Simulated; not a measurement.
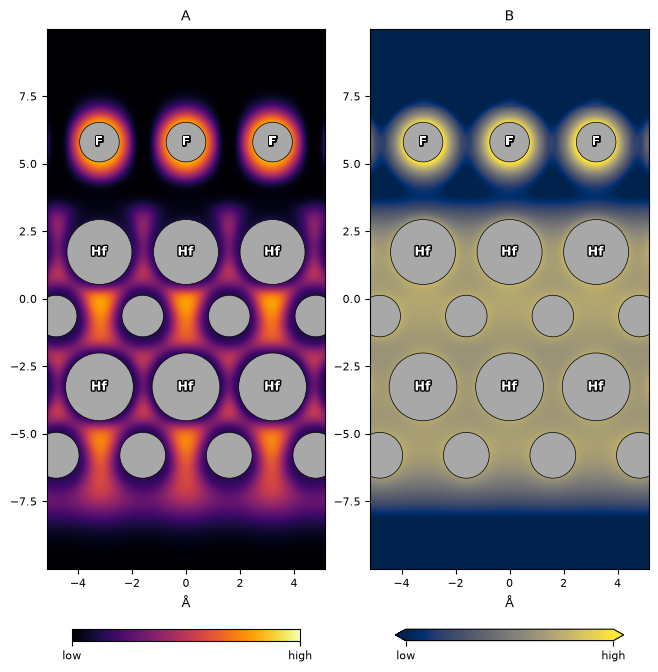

Hf4F (slab): 2 fields on the (010) plane of the calculation cell, a cut from vacuum to vacuum, with unlabelled colour scales. Grey discs cover the atomic cores.

Not relaxed (largest force 0.7 eV/Å); computed without spin polarisation.

All numbers below come from DFT PBE, scalar-relativistic, plane waves, PAW.

**Match the panels to the quantities (electron localisation function and valence pseudo-density).**

Panel A: electron localisation function. Panel B: valence pseudo-density. From the grid: F–F (3.20 Å): ρ at the midpoint is about 0.02 e/Å³; the ELF is about 0 at the midpoint: no localised pair shows between them. Hf–Hf (3.20 Å): the density is about 0.18 e/Å³ at the midpoint; the ELF is about 0.30 at the midpoint: no localised pair shows between them.

Cost: the PBE single point behind this (5 atoms in its input) took 46 s of wall time on one thread of Arm Neoverse V2, with a peak memory of 0.47 GiB. The host was shared, so the time is rough. The program was a development build.
